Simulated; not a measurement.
Run report: GeH₄O, single-point calculation

GeH₄O, computed with RHF-CCSD(T), frozen core/def2-TZVPP.

The geometry comes from this level: PBE0-D4/def2-TZVP.

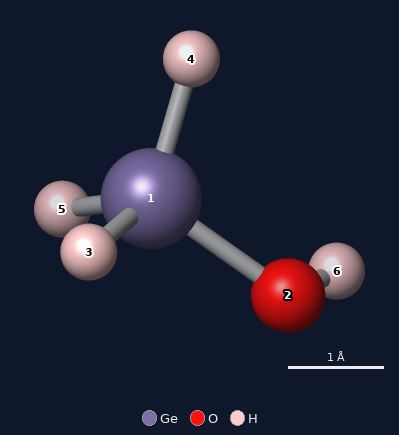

**Figure 1.** The input geometry (ball-and-stick view, seen at a tilt; atoms are numbered from 1 in the order of the input). Sticks mark near contacts.

### The input
```yaml
crystal:
  periodic: [false, false, false]
  atoms:
    - {symbol: Ge, position_ang: [-0.961532, -0.088470, -0.433480]}
    - {symbol: O, position_ang: [0.406902, 0.696283, 0.397379]}
    - {symbol: H, position_ang: [-0.341945, -0.691448, -1.696782]}
    - {symbol: H, position_ang: [-1.570342, -1.177711, 0.470813]}
    - {symbol: H, position_ang: [-2.037554, 0.959363, -0.778540]}
    - {symbol: H, position_ang: [0.147669, 1.117338, 1.219387]}
basis:
  gaussian: {orbitals: def2-TZVPP}
correlation: {method: ccsd_t}
```

Machine: 4 threads of Arm Neoverse V2, 23 GiB of memory available, shared host.

Launch command:
```bash
dft run in.yaml --threads 4 --pin off --events-out ev --progress --plain --max-ram 9574MiB
```

### Log
```
Functional definition: HF
  name "HF"
  cite "Fock, Z. Phys. 61, 126 (1930) doi:10.1007/BF01340294"
  parent pbe
  exchange = exact_x
  correlation = 0
824 factors; integrals over basis functions are off by at most 8.8e-4 eV
mean field evaluation 1: about -58572.7838 eV, gradient 3.6e1 eV
mean field evaluation 2: about -58572.8665 eV, gradient 3.7e1 eV
mean field evaluation 4: about -58575.3664 eV, gradient 2.3e0 eV
mean field evaluation 8: about -58575.3912 eV, gradient 1.7e-1 eV
mean field evaluation 16: about -58574.1839 eV, gradient 2.6e1 eV
mean field -58575.39124675 eV, -2152.6059244918 hartree, gradient 1.3e-6 eV, S^2 0.000000; 0 other end points of the search recorded, 0 dependent functions left out
10 core orbitals not correlated: weight in the atoms' cores, before any rotation towards them, 1.000 or more for the frozen orbitals, at most 0.000 for the correlated occupied ones
reference -58575.39124675 eV, -2152.6059244918 hartree; 12, 12 occupied and 113, 113 virtual orbitals, 824 factors
second order -13.94066414 eV of doubles, -0.00000000 eV of singles
cycle   1  -13.85156193 eV  change    8.9e-2 eV  update   8.7e-2
cycle   2  -14.28089760 eV  change   -4.3e-1 eV  update   2.6e-2
cycle   3  -14.35459179 eV  change   -7.4e-2 eV  update   1.2e-2
cycle   4  -14.34450546 eV  change    1.0e-2 eV  update   2.7e-3
cycle   5  -14.34446874 eV  change    3.7e-5 eV  update   1.2e-3
cycle   6  -14.34476037 eV  change   -2.9e-4 eV  update   3.1e-4
cycle   7  -14.34461013 eV  change    1.5e-4 eV  update   1.3e-4
cycle   8  -14.34461529 eV  change   -5.2e-6 eV  update   4.3e-5
cycle   9  -14.34462551 eV  change   -1.0e-5 eV  update   1.5e-5
```

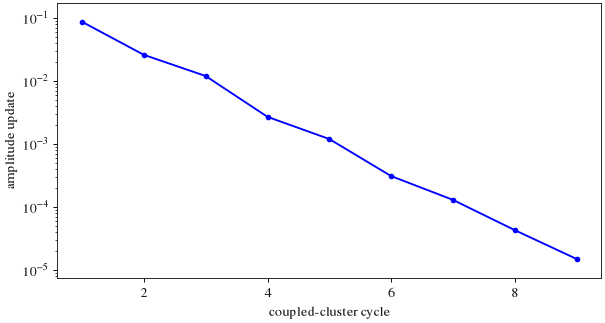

**Figure 2.** Convergence of the coupled-cluster equations: amplitude update against the coupled-cluster cycle. The residual falls at every step.

```
perturbative correction -0.46887834 eV, -0.0172309612 hartree
Total energy: -58590.20475059 eV, -2153.1503107172 hartree
```

### Summary

| quantity | value |
| --- | --- |
| outcome | converged |
| total energy | −58590.2048 eV |
| mean-field energy | −58575.3912 eV |
| CCSD correlation | −14.3446 eV |
| (T) correction | −0.4689 eV |
| T1 diagnostic | 0.011 |
| SCF solution under orbital rotations | stable |
| wall time | 7.5 s (CPU time 28 s) |
| peak memory | 0.73 GiB |
